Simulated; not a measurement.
# Screening in Si2N2O (Sinoite)

Wanted: ε∞ of Si2N2O (Sinoite) from perturbation theory, a sum over states and the RPA step of G0W0, with cost.

Method: linear response on LDA, plane waves, PAW.

**1. Set-up**

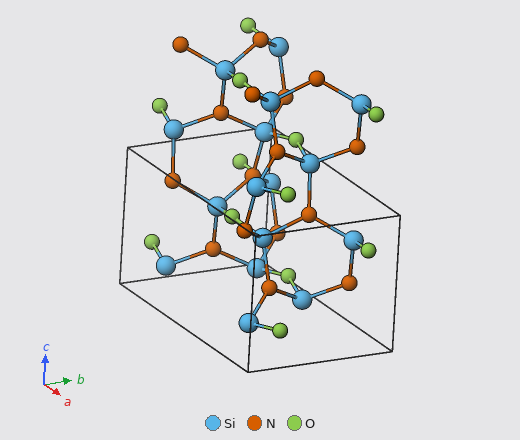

Start, viewed slightly off an axis; silicon blue, nitrogen orange, oxygen green. 1×1×2 cells are drawn. This picture shows the conventional cell, with its axes. Some periodic images of atoms are drawn too.

As a file:

```
Si N O
1.0
     4.43450   -2.74650    0.00000
     4.43450    2.74650    0.00000
     0.00000    0.00000    4.84900
Si N O
4 4 2
Direct
  0.02686 0.32739 0.27561
  0.97314 0.67261 0.77561
  0.67261 0.97314 0.27561
  0.32739 0.02686 0.77561
  0.09596 0.34300 0.61977
  0.90404 0.65700 0.11977
  0.65700 0.90404 0.61977
  0.34300 0.09596 0.11977
  0.79221 0.20779 0.22523
  0.20779 0.79221 0.72523
```

Geometry: measured cell, ions relaxed with LDA. The runs that relaxed it are not among those shown.

**2. Response to a homogeneous field**

The response to a uniform field gives ε∞, a yardstick for the screening that GW builds on its mesh.

This step: dielectric response by perturbation theory, LDA, plane waves, PAW; PAW set soft_1.

input.yaml

```yaml
crystal:
  lattice:
    - [4.4345, -2.7465, 0.0]
    - [4.4345, 2.7465, 0.0]
    - [0.0, 0.0, 4.849]
  atoms:
    - { symbol: Si, position: [0.0268637667, 0.3273850703, 0.2756089553] }
    - { symbol: Si, position: [0.9731362333, 0.6726149297, 0.7756089553] }
    - { symbol: Si, position: [0.6726149297, 0.9731362333, 0.2756089553] }
    - { symbol: Si, position: [0.3273850703, 0.0268637667, 0.7756089553] }
    - { symbol: "N", position: [0.0959594669, 0.3430010005, 0.6197741386] }
    - { symbol: "N", position: [0.9040405331, 0.6569989995, 0.1197741386] }
    - { symbol: "N", position: [0.6569989995, 0.9040405331, 0.6197741386] }
    - { symbol: "N", position: [0.3430010005, 0.0959594669, 0.1197741386] }
    - { symbol: O, position: [0.7922063002, 0.2077936998, 0.2252338121] }
    - { symbol: O, position: [0.2077936998, 0.7922063002, 0.7252338121] }
kpoints:
  mp_grid: { grid: [4, 4, 4] }
hamiltonian:
  xc: lda
  pseudopotentials: { kind: paw, paw: { folder: soft_1 }, xc_functional: pbe }
scf:
  occupations: { method: fixed }
dielectric: {}
```

The run is started by

```bash
$ dft run input.yaml --threads 3 --pin off --max-ram 92160MiB --backend cuda --events-out ev --progress --plain --runs-dir out --devices 1 --max-vram 13GiB
```

Numbers of over 12 decimals in the logs are rounded to 6 here.

Output:

```text
GPUs: using 1 of 1 available (devices: 1).
Engine: dft, x86_64-unknown-linux-gnu
Pseudopotentials: kind: paw
Pseudopotential: Si, paw, valence charge 4, recommended cutoff 420 eV (normal), soft_1/Si.paw
Pseudopotential: N, paw, valence charge 5, recommended cutoff 420 eV (normal), soft_1/N.paw
Pseudopotential: O, paw, valence charge 6, recommended cutoff 420 eV (normal), soft_1/O.paw
Functional definition: SPW92
  exchange = slater_x
  correlation = pw_c
device memory: the entry about to start is reckoned to put 1.8 GiB on a device that reports 57.8 GiB free (of which the cap on the GPU budget leaves the run 13.0 GiB)
GPU FFT provider: cuFFT
GPU libraries: cuBLAS 13.8.2, cuFFT 12.4.0, cuSOLVER 12.3.4
Crystal: 10 atoms, lattice volume = 118.115 Å³
Basis set: ecut = 420 eV, 2291 PW (Γ), exchange–correlation on 72×72×72 points (8 copies of the dense FFT grid, shifted against one another)
Bands: 34, of which v1, the nominal top of the filled ones, is band 24 counted from 1 (23 counted from 0)
Symmetry: 4 space group operations
k-points: 36 of 64 (irreducible under 1 space group operation, time reversal used)
Non-local potential: Si, projectors of the file, l = 0: 2, l = 1: 2, l = 2: 1
Non-local potential: N, projectors of the file, l = 0: 2, l = 1: 2, l = 2: 1
Non-local potential: O, projectors of the file, l = 0: 2, l = 1: 2, l = 2: 1
PAW form: soft (Blöchl's): semilocal exchange-correlation on the pseudo side does not see the compensation charge
PAW frozen core: Si, regenerated for the run's functional, and the local potential with it (the file was generated under x = pbe(κ = 0.804, μ = 0.219515), c = pbe(β = 0.066725))
PAW frozen core: N, regenerated for the run's functional, and the local potential with it (the file was generated under x = pbe(κ = 0.804, μ = 0.219515), c = pbe(β = 0.066725))
PAW frozen core: O, regenerated for the run's functional, and the local potential with it (the file was generated under x = pbe(κ = 0.804, μ = 0.219515), c = pbe(β = 0.066725))
PAW one-centre angular grid: Si, 110 points (default); XC on 64 Gauss nodes
PAW one-centre angular grid: N, 110 points (default); XC on 64 Gauss nodes
PAW one-centre angular grid: O, 110 points (default); XC on 64 Gauss nodes
Initial density: superposition of atomic densities (chi_scale 0.1, normalization cell, long waves kept (reshape's long-wave potential 0.08 eV rms))
Initial wavefunctions: pseudopotential atomic-orbital guess
GPU buffer pool allocated for 46656 grid points (all kernels)
GPU transforms: local potential and band sums: pruned to the plane-wave sphere, on 36×36×36
Functional: x = slater, c = lda
SCF iter   1: F=—  HF=-5061.956082 eV  |F-HF|=—  |Δ(HF+E_count)|=         —  Δρ=1.45e-1  dr2=2.66e1  ethr=3.10e-3  ⟨swp⟩=5.0  Hψ=5238  notcnv=0  defer=244
preconditioner: auto → Resta (q_TF=auto, 2.348 Å⁻¹)  ε∞=3.2  [insulator: Δε(μ)=6.219 eV  Ē_g=16.011 eV  n_scr=22 (ndim 8)  ℏωp=23.7 eV  f_vac=0.035  ε∞_Penn≈3.2]
SCF iter   2: F=—  HF=-5053.775666 eV  |F-HF|=—  |Δ(HF+E_count)|=    8.18e0  Δρ=4.56e-2  dr2=1.48e0  ethr=3.10e-3  ⟨swp⟩=3.6  Hψ=3462  notcnv=0  defer=243
SCF iter   3: F=—  HF=-5053.406183 eV  |F-HF|=—  |Δ(HF+E_count)|=   3.69e-1  Δρ=2.25e-2  dr2=4.10e-1  ethr=3.08e-3  ⟨swp⟩=1.7  Hψ=1531  notcnv=0  defer=259
SCF iter   4: F=—  HF=-5053.283019 eV  |F-HF|=—  |Δ(HF+E_count)|=   1.23e-1  Δρ=5.24e-3  dr2=2.54e-2  ethr=8.54e-4  ⟨swp⟩=3.9  Hψ=2036  notcnv=0  defer=288
SCF iter   5: F=—  HF=-5053.277769 eV  |F-HF|=—  |Δ(HF+E_count)|=   5.25e-3  Δρ=1.62e-3  dr2=3.50e-3  ethr=5.29e-5  ⟨swp⟩=2.0  Hψ=2440  notcnv=0  defer=288
SCF iter   6: F=—  HF=-5053.278050 eV  |F-HF|=—  |Δ(HF+E_count)|=   2.81e-4  Δρ=3.00e-4  dr2=1.66e-4  ethr=7.30e-6  ⟨swp⟩=2.9  Hψ=1764  notcnv=0  defer=288
SCF iter   7: F=—  HF=-5053.278087 eV  |F-HF|=—  |Δ(HF+E_count)|=   3.64e-5  Δρ=5.74e-5  dr2=6.26e-6  ethr=3.46e-7  ⟨swp⟩=2.8  Hψ=2097  notcnv=0  defer=287
SCF iter   8: F=—  HF=-5053.278209 eV  |F-HF|=—  |Δ(HF+E_count)|=   1.22e-4  Δρ=9.57e-6  dr2=1.22e-7  ethr=1.30e-8  ⟨swp⟩=2.4  Hψ=1982  notcnv=0  defer=262
SCF iter   9: F=—  HF=-5053.278209 eV  |F-HF|=—  |Δ(HF+E_count)|=   9.10e-8  Δρ=1.72e-6  dr2=4.10e-9  ethr=2.55e-10  ⟨swp⟩=2.5  Hψ=2041  notcnv=0  defer=262
SCF iter  10: F=—  HF=-5053.278209 eV  |F-HF|=—  |Δ(HF+E_count)|=   2.25e-9  Δρ=5.02e-7  dr2=2.64e-10  ethr=8.54e-12  ⟨swp⟩=2.0  Hψ=1771  notcnv=0  defer=262
SCF iter  11: F=-5053.278209 eV  HF=-5053.278209 eV  |F-HF|=1.09e-11  |Δ(HF+E_count)|=  1.36e-11  Δρ=1.40e-7  dr2=2.01e-11  ethr=1.00e-12  ⟨swp⟩=12.9  Hψ=6304  notcnv=0
SCF 1 converged in 11 iterations: F = -5053.278209 eV  dr2 = 2.01e-11
  greatest PAW one-centre occupation: 0.856 electrons in one spin orbital (limit 2), on the O atom at site 9 (counted from 0), in its partial waves of l = 0
the response reads at least the filled bands of the reference SCF and the lowest empty band at each k-point, and that SCF's band table does not vouch for those bands. The notice of the band table in this run's record says why
device memory: the entry about to start is reckoned to put 0.5 GiB on a device that reports 46.9 GiB free (of which the cap on the GPU budget leaves the run 13.0 GiB)
NSCF: frozen V_eff on 1 k-points
device memory: the entry about to start is reckoned to put 0.5 GiB on a device that reports 46.7 GiB free (of which the cap on the GPU budget leaves the run 13.0 GiB)
NSCF: frozen V_eff on 1 k-points
device memory: the entry about to start is reckoned to put 0.1 GiB (of the 0.1 GiB reckoned in all, the device holds 0.1 GiB already) on a device that reports 45.0 GiB free (of which the cap on the GPU budget leaves the run 13.0 GiB)
device memory: the entry about to start is reckoned to put 1.5 GiB (of the 1.6 GiB reckoned in all, the device holds 0.1 GiB already) on a device that reports 45.0 GiB free (of which the cap on the GPU budget leaves the run 12.9 GiB)
DFPT response loops at Γ: preconditioner auto → none (the input reference at scf.mixing.eps_inf says where Resta's filter doesn't serve); β = 0.50; Broyden in place of MSR1
── the response to a field inside a basis, on 4×4×4 k-points: an SCF that follows is theirs, and a resumed run solves both again ──
device memory: the entry about to start is reckoned to put 0.3 GiB on a device that reports 43.9 GiB free (of which the cap on the GPU budget leaves the run 12.9 GiB)
GPU FFT provider: cuFFT
GPU libraries: cuBLAS 13.8.2, cuFFT 12.4.0, cuSOLVER 12.3.4
Bands: 25, of which v1, the nominal top of the filled ones, is band 24 counted from 1 (23 counted from 0)
k-points: 12 of 64 (time reversal used)
Initial density: handed on by an earlier stage of this run
Initial wavefunctions: pseudopotential atomic-orbital guess (no wavefunctions were taken with the density)
GPU buffer pool allocated for 46656 grid points (all kernels)
GPU transforms: band sums: pruned to the plane-wave sphere, on 36×36×36
Eigensolver: Dense (12 Hₖ)
SCF iter   1: F=—  HF=-5053.239041 eV  |F-HF|=—  |Δ(HF+E_count)|=         —  Δρ=2.92e-4  dr2=2.53e-5  ethr=1.00e-1
preconditioner: auto → Resta (q_TF=auto, 2.348 Å⁻¹)  ε∞=4.2  [insulator: Δε(μ)=5.460 eV  Ē_g=13.267 eV  n_scr=22 (ndim 8)  ℏωp=23.7 eV  f_vac=0.094  ε∞_Penn≈4.2]
SCF iter   2: F=—  HF=-5053.239040 eV  |F-HF|=—  |Δ(HF+E_count)|=   1.47e-6  Δρ=1.28e-4  dr2=6.18e-6  ethr=5.26e-8
SCF iter   3: F=—  HF=-5053.239040 eV  |F-HF|=—  |Δ(HF+E_count)|=   5.56e-7  Δρ=4.82e-5  dr2=8.41e-7  ethr=1.29e-8
SCF iter   4: F=-5053.239040 eV  HF=-5053.239040 eV  |F-HF|=1.53e-8  |Δ(HF+E_count)|=   5.45e-9  Δρ=5.73e-6  dr2=3.80e-8  ethr=1.75e-9
SCF 1 converged in 4 iterations: F = -5053.239040 eV  dr2 = 3.80e-8
  greatest PAW one-centre occupation: 0.857 electrons in one spin orbital (limit 2), on the O atom at site 9 (counted from 0), in its partial waves of l = 0
device memory: the entry about to start is reckoned to put 0.1 GiB on a device that reports 44.6 GiB free (of which the cap on the GPU budget leaves the run 12.9 GiB)
device memory: the entry about to start is reckoned to put 1.7 GiB on a device that reports 44.2 GiB free (of which the cap on the GPU budget leaves the run 12.8 GiB)
DFPT response loops at Γ: mixed as the last ones told, above
SCF converged after 11 iterations
Free energy (F): -5053.278209 eV
Harris-Foulkes:  -5053.278209 eV  (|F-HF|=1.09e-11)
Internal energy: -5053.278209 eV  (E = F + TS)
E sigma→0 (E₀):  -5053.278209 eV
Fermi energy:    5.211659 eV
--- Per-component energies (eV) ---
  E_band       = -93.448032
  E_kinetic    = 1053.539458
  E_local      = -2208.846542  (includes V_loc(G=0)·N_el)
  E_nonlocal   = 344.092372
  E_hartree    = 794.563684
  E_xc         = -607.330172
  E_vxc        = -682.684417  (∫ρ·V_xc dr)
  E_paw        = -2724.662722  (= ΣΔE_a)
  E_vpaw       = -188.681705  (= ΣTr[D̂ρ^β])
  E_aug_tail   = 0.005322  (compensation charges beyond the density's cutoff)
  E_ewald      = -1705.490949
  E_core_change = 0.851342  (= ΣΔE_core)
  E_smearing   = -0.000000  (= −TS)
  E_closure    = 0.000000  (closes the sum)
  Σ components = -5053.278209   (vs F -5053.278209, Δ=0.00e0)
--- Band table (eV; the first three rows and the last of 36) ---
  k-point 0: bands = [... 20 lower, 3.4698, 4.1062, 4.3744, 5.2117, 10.1537, 11.5751, 11.6242, 12.3951, ... 6 higher]
  k-point 1: bands = [... 20 lower, 3.3815, 3.9820, 4.5920, 5.1563, 10.8350, 11.5646, 12.0077, 12.1024, ... 6 higher]
  k-point 2: bands = [... 20 lower, 3.7082, 3.7082, 4.9850, 4.9850, 10.9609, 10.9609, 11.5673, 11.5673, ... 6 higher]
  k-point 35: bands = [... 20 lower, 3.5841, 3.5841, 4.5599, 4.5599, 11.2031, 11.2031, 12.1146, 12.1146, ... 6 higher]
--- Dielectric response (ions clamped): 3 representative field directions + reference, inside a basis on a mesh of 64 k-points (Σ response iterations 15) ---
  ε∞ (high-frequency dielectric tensor):
        3.155309     0.000000     0.000000
        0.000000     3.409950     0.000000
        0.000000     0.000000     3.553930
  Born effective charges Z* (e; rows j = field, columns β = displacement):
    site 0:
         3.31125    0.01534    0.03043
         0.36687    3.28908   -0.01882
        -0.10737   -0.00417    3.42364
    site 1:
         3.31125    0.01534   -0.03043
         0.36687    3.28908    0.01882
         0.10737    0.00417    3.42364
    site 2:
         3.31125   -0.01534   -0.03043
        -0.36687    3.28908   -0.01882
         0.10737   -0.00417    3.42364
    site 3:
         3.31125   -0.01534    0.03043
        -0.36687    3.28908    0.01882
        -0.10737    0.00417    3.42364
    site 4:
        -1.56189   -0.50510   -0.31108
        -0.53666   -2.68301    0.08791
        -0.23653    0.12856   -2.78925
    site 5:
        -1.56189   -0.50510    0.31108
        -0.53666   -2.68301   -0.08791
         0.23653   -0.12856   -2.78925
    site 6:
        -1.56189    0.50510    0.31108
         0.53666   -2.68301    0.08791
         0.23653    0.12856   -2.78925
    site 7:
        -1.56189    0.50510   -0.31108
         0.53666   -2.68301   -0.08791
        -0.23653   -0.12856   -2.78925
    site 8:
        -3.49871    0.00000   -0.00000
         0.00000   -1.21215    0.03178
         0.00000   -0.02159   -1.26879
    site 9:
        -3.49871    0.00000    0.00000
         0.00000   -1.21215   -0.03178
         0.00000    0.02159   -1.26879
  Z* charge neutrality: 4.574e-3 e pre-enforcement
  solved inside a basis spanned on kpoints, on 4×4×4 k-points, its susceptibility summed on 8×8×8: ε∞ is read to err by 1.1e-2, Z* by 1.4e-2 e (field_mesh: kpoints solves on kpoints); Z* is corrected for what the basis lacks
```

The job ended after 31 s (1 × NVIDIA H100 80GB HBM3 (shared by 6 runs) with 3 threads of AMD EPYC 7R13 (Zen 3), shared host; peak memory 1.6 GiB).

Numbers from this step:

| Property | Result |
| --- | --- |
| stated error of ε∞ | 0.011 |

One over ε∞ averages 0.30, somewhat over the quarter of exact exchange in PBE0.

High-frequency dielectric tensor:

```
3.16 0.00 0.00
0.00 3.41 0.00
0.00 0.00 3.55
```

Born effective charge (e), principal values of the symmetric part by kind of site:

```
atom  atoms with these values    low  middle   high   mean
 Si1                        4   3.11    3.41   3.51   3.34
  N5                        4  -2.89   -2.85  -1.30  -2.34
  O9                        2  -3.50   -1.27  -1.21  -1.99
```

In full for Si1:

```
 3.31  0.02  0.03
 0.37  3.29 -0.02
-0.11  0.00  3.42
```

**3. Independent-particle spectrum**

The independent-particle spectrum shows where the oscillator strength lies, before excitons and local fields.

This step: independent-particle optics on LDA, plane waves, PAW; PAW set soft_1.

Changes to input.yaml since step 2:

```diff
@@ -17,3 +17,3 @@
 kpoints:
-  mp_grid: { grid: [4, 4, 4] }
+  mp_grid: { grid: [6, 6, 6] }
 hamiltonian:
@@ -23,2 +23,4 @@
   occupations: { method: fixed }
-dielectric: {}
+  n_extra_bands: 80
+output:
+  optics: { e_range: [0, 25], de: 0.1, sigma: 0.2 }
```

Output:

```text
[...]
GPUs: using 1 of 1 available (devices: 1).
[...]
GPU FFT provider: cuFFT
GPU libraries: cuBLAS 13.8.2, cuFFT 12.4.0, cuSOLVER 12.3.4
Crystal: 10 atoms, lattice volume = 118.115 Å³
Basis set: ecut = 420 eV, 2291 PW (Γ)
Bands: 104, of which v1, the nominal top of the filled ones, is band 24 counted from 1 (23 counted from 0)
Symmetry: 4 space group operations
[...]
k-points: 52 of 216 (time reversal used)
[...]
GPU buffer pool allocated for 46656 grid points (all kernels)
[...]
SCF iter   1: F=—  HF=-5061.958500 eV  |F-HF|=—  |Δ(HF+E_count)|=         —  Δρ=1.44e-1  dr2=2.65e1  ethr=3.10e-3  ⟨swp⟩=4.4  Hψ=19637  notcnv=0  defer=4042
[...]
SCF iter  11: F=-5053.278307 eV  HF=-5053.278307 eV  |F-HF|=1.82e-12  |Δ(HF+E_count)|=  1.55e-11  Δρ=7.36e-8  dr2=4.59e-12  ethr=1.00e-12  ⟨swp⟩=15.3  Hψ=46841  notcnv=0
SCF 1 converged in 11 iterations: F = -5053.278307 eV  dr2 = 4.59e-12
[...]
Optics k sum: 0 of 52 k-points
Optics k sum: 3 of 52 k-points
[...]
Optics k sum: 52 of 52 k-points
[...]
SCF converged after 11 iterations
Free energy (F): -5053.278307 eV
[...]
Internal energy: -5053.278307 eV  (E = F + TS)
E sigma→0 (E₀):  -5053.278307 eV
Fermi energy:    5.211639 eV
[...]
--- Band table (eV; the first three rows and the last of 52) ---
  k-point 0: bands = [... 20 lower, 3.4698, 4.1062, 4.3744, 5.2116, 10.1537, 11.5751, 11.6242, 12.3951, ... 76 higher]
  k-point 1: bands = [... 20 lower, 3.4243, 4.0437, 4.4773, 5.1786, 10.4873, 11.6035, 11.9300, 12.3404, ... 76 higher]
  k-point 2: bands = [... 20 lower, 3.3848, 3.9118, 4.7287, 5.1259, 11.2263, 11.4382, 11.5269, 11.5853, ... 76 higher]
  k-point 51: bands = [... 20 lower, 3.5841, 3.5841, 4.5599, 4.5599, 11.2031, 11.2031, 12.1146, 12.1146, ... 76 higher]
```

Wall time 49 s (1 × NVIDIA H100 80GB HBM3 (shared by 6 runs) with 3 threads); peak memory 2.4 GiB; 92 s of CPU time.

Numbers from this step:

- ε∞ without local fields (xx, yy, zz): 3.358, 3.609, 3.723
- electrons in the f-sum (xx, yy, zz): 37.10, 36.54, 36.46
- bands in the explicit sum (the static value is completed to all bands): 104

The sum gives ε∞ = 3.36, 3.61 and 3.72 without local fields.

The ε₂ has structure finer than the step of the table below, so its rows give means over 2 eV, whole bins alone (the curve runs from 0 to 25 eV). Peaks (eV: height): xx 9.1: 4.38, 12.2: 4.76, 14.6: 4.19; yy 7.4: 4.47, 10.8: 6.65; zz 7.4: 6.58, 9.6: 6.34.

Independent particles, no local fields, Gaussian width 0.2 eV. The ε₂ by photon energy; means over each step:

```
photon energy (eV)      xx      yy      zz
                 2       0       0       0
                 4  6.9e-5  1.5e-5  9.0e-4
                 6   0.397   0.648   0.647
                 8    3.18    4.14    4.93
                10    3.78    5.36    5.54
                12    4.10    4.29    3.91
                14    3.87    2.43    2.52
                16    2.33    1.89    1.83
                18    1.51    1.24    1.33
                20   0.949   0.892   0.795
                22   0.540   0.626   0.551
                24   0.387   0.430   0.412
```

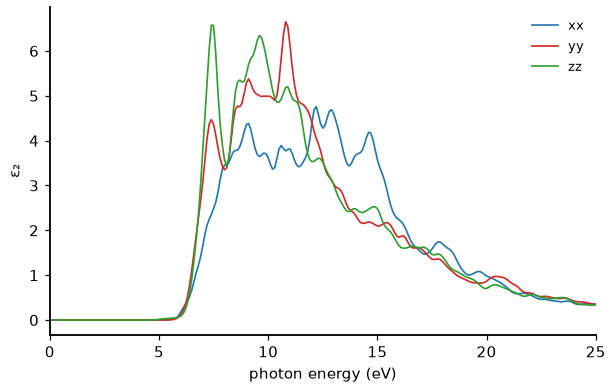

ε₂ against photon energy.

The loss function has structure finer than the step of the table below, so its rows give means over 2 eV, whole bins alone (the curve runs from 0 to 25 eV). Peaks (eV: height): xx 24.1: 2.44; yy 24.1: 2.15; zz 24.1: 2.40.

Independent particles, no local fields, Gaussian width 0.2 eV. Table of loss function by photon energy; means over each step:

```
photon energy (eV)      xx      yy       zz
                 4  4.1e-6       0   4.0e-5
                 6  0.0123  0.0124  0.00979
                 8  0.0883  0.0950    0.102
                10   0.169   0.145    0.162
                12   0.192   0.237    0.260
                14   0.256   0.406    0.393
                16   0.390   0.516    0.529
                18   0.600   0.761    0.697
                20   0.924    1.11     1.20
                22    1.78    1.62     1.80
                24    2.21    2.04     2.05
```

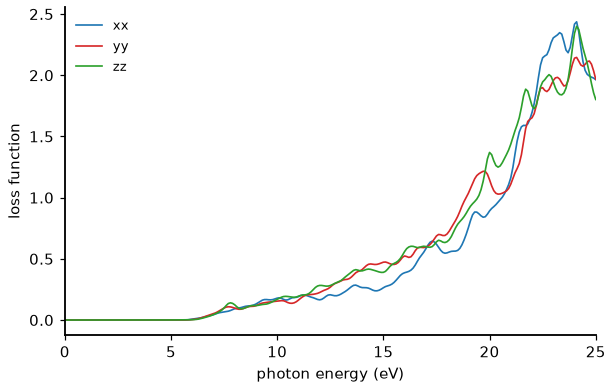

Loss function, plotted against photon energy.

[end of part 1 of 2]

[Paths, hosts, dates, memory and timing lines, banners, echoed tables and standing remarks are left out of the program output.]

[Logs are printed without paths, hosts, clocks, repeated set-up lines and the standing remarks that a program may print on its own settings, such as how far it seeks lower states.]

[Runs of the session that timed out or met a known fault of the program may be left out.]

[Cells called generated may have been cut or substituted from an entry of the Crystallography Open Database or the Materials Project.]

[Hosts, paths, dates, database ids (printed as entryN), source tags and the programs' standing remarks are cut or masked in the printed files.]
